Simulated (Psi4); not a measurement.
# NS (Mononitrogen monosulfide) at UHSE06/cc-pVTZ

What is the energy change on altering one bond length of NS (Mononitrogen monosulfide) at UHSE06/cc-pVTZ? 

Program for the calculation: Psi4 1.11.

5 further runs of the same task are left out: 5 that didn't finish.

**The experiment to reproduce.**

From NIST CCCBDB, for the gas: dipole moment 1.81 D.

The runs below are set against these values where they give the same quantity.

### 1 The molecule

NS: 2 atoms, total charge 0, spin state doublet. As SMILES, `[N]=S`. The shape is that of a PBE0-D4/def2-TZVP optimisation.

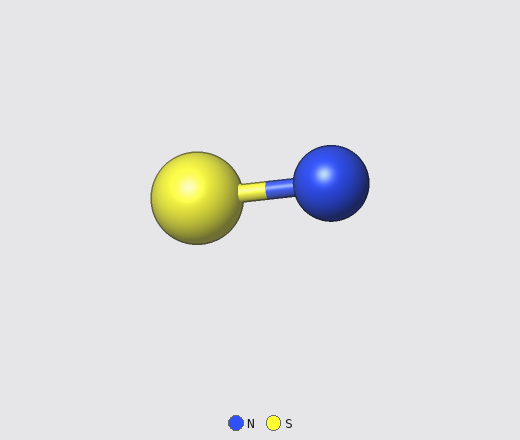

Viewed from a chosen angle; nitrogen blue, sulfur yellow.

### 2 Energy and forces at UHSE06/cc-pVTZ

ns.dat

```
memory 2200 MB

molecule molecule1 {
  0 2
  N      0.000000     0.000000    -0.011220
  S      0.000000     0.000000     1.474400
  symmetry c1
}

set basis cc-pVTZ
set reference uks
set puream true
set e_convergence 1e-09
set d_convergence 1e-08
set scf_type pk
set dft_radial_points 99
set dft_spherical_points 590
set maxiter 100

E = gradient('hse06')
print_variables()
```

Started as:

```console
$ psi4 ns.dat ns.out -n 1
```

ns.out:

```text
[...]
  Running in c1 symmetry.
[...]
  Nuclear repulsion =   39.894352253631489
[...]
  Multiplicity = 2
[...]
  Nalpha       = 12
  Nbeta        = 11
[...]
    Number of basis functions: 64
[...]
   @UKS iter   1:  -452.49522480691098   -6.62112e-02   1.07984e-02 DIIS/ADIIS
[...]
   @UKS iter  13:  -452.71873604101830   -5.40012e-12   7.17877e-09 DIIS
[...]
   @S^2 Observed:                7.579683231E-01
[...]
    Orbital Energies [Eh]
    ---------------------
    Alpha Occupied:
       1A    -89.113730     2A    -14.447615     3A     -8.064549
       4A     -5.998979     5A     -5.996563     6A     -5.996219
       7A     -0.959777     8A     -0.610720     9A     -0.416307
      10A     -0.392144    11A     -0.387728    12A     -0.214907
    Alpha Virtual:
      13A     -0.143457    14A      0.037952    15A      0.258099
      16A      0.258404    17A      0.275180    18A      0.302349
      19A      0.303699    20A      0.325006    21A      0.413439
      22A      0.415293    23A      0.422487    24A      0.494947
      25A      0.503188    26A      0.814274    27A      0.850668
[...]
  @UKS Final Energy:  -452.71873604101830
   => Energetics <=
    Nuclear Repulsion Energy =             39.8943522536314887
    One-Electron Energy =                -702.7107431176682439
    Two-Electron Energy =                 234.8785393470321594
    DFT Exchange-Correlation Energy =     -24.7808845240136684
    Empirical Dispersion Energy =           0.0000000000000000
    VV10 Nonlocal Energy =                  0.0000000000000000
    Total Energy =                       -452.7187360410182464
[...]
 Multipole Moments:
 ------------------------------------------------------------------------------------
     Multipole            Electronic (a.u.)      Nuclear  (a.u.)        Total (a.u.)
 ------------------------------------------------------------------------------------
 L = 1.  Multiply by 2.5417464519 to convert [e a0] to [Debye]
 Dipole X            :          0.0000000            0.0000000            0.0000000
 Dipole Y            :          0.0000000            0.0000000            0.0000000
 Dipole Z            :          0.6913258            0.0149414            0.7062672
 Magnitude           :                                                    0.7062672
[...]
  -Total Gradient:
     Atom            X                  Y                   Z
    ------   -----------------  -----------------  -----------------
       1        0.000000000000    -0.000000000000     0.010320220285
       2        0.000000000000     0.000000000000    -0.010306538006
[...]
```

Run time: 56 s. Hardware: 1 thread of Intel Xeon at 2.50GHz (Skylake/Cascade Lake), shared host; peak memory 0.65 GiB.

### 3 The distorted shape at the same level

input.in

```
memory 2.2 GB

molecule m {
  0 2
  N      0.000000     0.000000    -1.794000
  S      0.000000     0.000000     1.474400
  symmetry c1
  no_reorient
  no_com
}

set globals {
  basis cc-pVTZ
  reference uks
  puream true
  e_convergence 1e-09
  d_convergence 1e-08
  scf_type pk
  dft_radial_points 99
  dft_spherical_points 590
  maxiter 100
}

result, w = gradient("hse06", return_wfn=True)
oeprop(w, "WIBERG_LOWDIN_INDICES", "DIPOLE", "QUADRUPOLE")
```

Started as:

```console
$ psi4 -n 1 input.in input.out
```

input.out:

```text
[...]
  Running in c1 symmetry.
[...]
  Nuclear repulsion =   18.133596743066946
[...]
  Multiplicity = 2
[...]
  Nalpha       = 12
  Nbeta        = 11
[...]
    Number of basis functions: 64
[...]
   @UKS iter   1:  -452.26699052007524   -5.95142e-01   7.08826e-03 DIIS/ADIIS
[...]
   @UKS iter  18:  -452.54803136401154   -8.52651e-13   5.82546e-09 DIIS
[...]
   @S^2 Observed:                2.709437766E+00
[...]
    Orbital Energies [Eh]
    ---------------------
    Alpha Occupied:
       1A    -89.089039     2A    -14.494128     3A     -8.034942
       4A     -5.965368     5A     -5.965168     6A     -5.962420
       7A     -0.828832     8A     -0.624916     9A     -0.362792
      10A     -0.362675    11A     -0.362526    12A     -0.255572
    Alpha Virtual:
      13A     -0.172692    14A     -0.170647    15A      0.293316
      16A      0.306371    17A      0.307907    18A      0.322002
      19A      0.361840    20A      0.366441    21A      0.374796
      22A      0.378549    23A      0.385466    24A      0.442478
      25A      0.446858    26A      0.452336    27A      0.655381
[...]
  @UKS Final Energy:  -452.54803136401154
   => Energetics <=
    Nuclear Repulsion Energy =             18.1335967430669456
    One-Electron Energy =                -659.6078709974786989
    Two-Electron Energy =                 213.6092379154671619
    DFT Exchange-Correlation Energy =     -24.6829950250670009
    Empirical Dispersion Energy =           0.0000000000000000
    VV10 Nonlocal Energy =                  0.0000000000000000
    Total Energy =                       -452.5480313640115924
[...]
  -Total Gradient:
     Atom            X                  Y                   Z
    ------   -----------------  -----------------  -----------------
       1       -0.000000000000     0.000000000000    -0.003398778789
       2       -0.000000000000    -0.000000000000     0.003395522150
[...]
 Multipole Moments:
 ------------------------------------------------------------------------------------
     Multipole            Electronic (a.u.)      Nuclear  (a.u.)        Total (a.u.)
 ------------------------------------------------------------------------------------
 L = 1.  Multiply by 2.5417464519 to convert [e a0] to [Debye]
 Dipole X            :         -0.0000000            0.0000000           -0.0000000
 Dipole Y            :         -0.0000000            0.0000000           -0.0000000
 Dipole Z            :        -20.8821257           20.8482145           -0.0339112
 Magnitude           :                                                    0.0339112
 L = 2.  Multiply by 1.3450342976 to convert [e a0^2] to [Debye ang]
 Quadrupole XX       :        -15.0307978            0.0000000          -15.0307978
 Quadrupole XY       :         -0.0042395            0.0000000           -0.0042395
[...]
```

It took 59 s on 1 thread of Intel Xeon at 2.50GHz (Skylake/Cascade Lake), shared host; peak memory 0.62 GiB.

### 4 Results

Level: UHSE06/cc-pVTZ.

| quantity | value |
| --- | --- |
| first shape: total energy | -452.71874 Eh |
| first shape: dipole moment | 1.80 D |
| first shape: HOMO energy (highest over α and β) | -5.85 eV |
| first shape: LUMO energy (lowest over α and β) | -3.90 eV |
| first shape: ⟨S²⟩ | 0.758 |
| first shape: largest force on an atom | 0.531 eV/Å |
| distorted shape: total energy | -452.54803 Eh |
| distorted shape: dipole moment | 0.09 D |
| distorted shape: HOMO energy (highest over α and β) | -6.95 eV |
| distorted shape: LUMO energy (lowest over α and β) | -4.70 eV |
| distorted shape: ⟨S²⟩ | 2.709 |
| distorted shape: largest force on an atom | 0.175 eV/Å |
| energy change with the N1–S2 bond stretched from 1.486 to 3.268 Å | 4.645 eV |

What this shows: With the N1–S2 bond stretched from 1.486 to 3.268 Å the energy rises by 4.65 eV (107 kcal/mol). The first shape isn't relaxed at this level, so the change isn't measured from a minimum. The largest force (first shape) is 0.53 eV/Å: the shape isn't a stationary point for this species at this level. The measured dipole moment is 1.81 D (NIST CCCBDB); the computed value is 0.01 D (0.8 %) too low. ⟨S²⟩ (distorted shape) is 2.71 where a pure doublet has 0.75: the reference is spin-contaminated.
